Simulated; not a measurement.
# square MgCl₂ bilayer: density of states by element and shell

Square MgCl₂ bilayer, a = 3.933 Å in the plane. Computed with PBEsol (a plane-wave cutoff of 420 eV and 8 × 8 × 1 k-points). The curves are smoothed (Gaussian, σ = 0.1 eV). Zero is the top of the valence band. Much of the empty weight without a curve is what the projection leaves unassigned; the run counts them as Mg 3p, though other empty shells have a part in them.

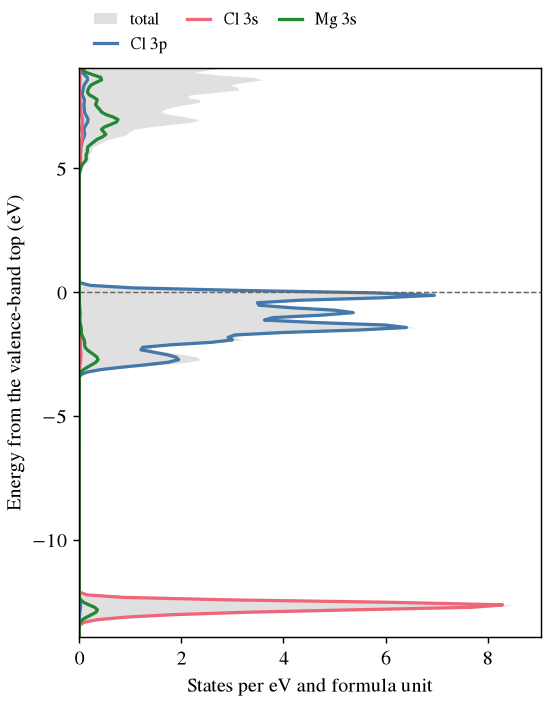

## Exercises

1. Which shell gives the states between −13.3 and −12.3 eV, and how many electrons per formula unit do they hold?
2. How wide is the gap?
3. What are the highest filled states made of?

## Answers

1. Nearly all Cl 3s (95 %); 4 electrons.
2. About 5.0 eV.
3. Cl 3p alone, counted over the uppermost 1 eV.

PBEsol as a rule gives too small a gap.

Measured cost: 11 s on 4 threads of Intel Xeon Platinum 8488C (Sapphire Rapids), shared host (SCF, states at listed k-points, fields at the nuclei and DOS, PBEsol, MgCl2, 6 atoms, k-mesh 8×8×1, cutoff 420 eV).
